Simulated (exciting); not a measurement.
# The O K edge of SnO₂: the core exciton

SnO₂ in the trigonal space group R3̄m, with a = 3.234 Å and c = 14.402 Å. The absorbing O atom has three Sn at 2.13 Å as nearest neighbours. The all-electron program exciting solved the Bethe–Salpeter equation for the O K edge on LDA bands, with 18 empty bands on 4 × 4 × 4 k-points and a Lorentzian half width of 0.45 eV. The curves differ in how much of the interaction between the excited electron and the core hole they keep.

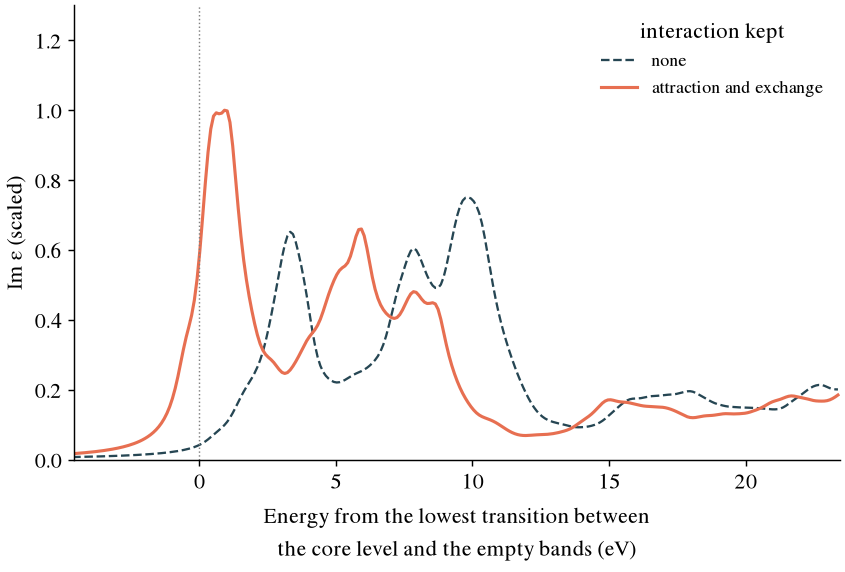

In the range drawn the curve without any interaction is highest at 9.8 eV, the one with the full interaction at 0.7 and 1.0 eV. Of the absorption drawn, the part below 3 eV rises from 10 to 34 %: the attraction between the electron and the hole moves weight down. The first bright line lies 0.5 eV below the plot's zero: there the electron is bound to the core hole, though the broadening merges the line with its neighbours. On 64 k-points such energies aren't converged. With 64 k-points the small features at higher energy aren't all real. The computed onset is no measured edge energy, so only energy differences are shown. This is not the usual form of SnO₂, which has the space group P4₂/mnm.

Wall times in the study that this comes from, which may hold more runs than are used here (exciting, LDA, LAPW, SnO2, 3 atoms, k-mesh 4×4×4), on shared hosts:

| run | empty bands | hardware | runs | wall time |
| --- | --- | --- | --- | --- |
| SCF | – | 2 MPI ranks of Arm Neoverse N1 | 2 | 42 to 50 s each |
| core-level BSE | 18 | 2 MPI ranks of Arm Neoverse N1 | 1 | 25 min |
| independent-particle core spectrum, from stored matrix elements | 18 | 2 threads of Arm Neoverse N1 | 1 | 3 s |

Each time is that of one step. Some steps read the files of earlier runs, which need not all be listed here.
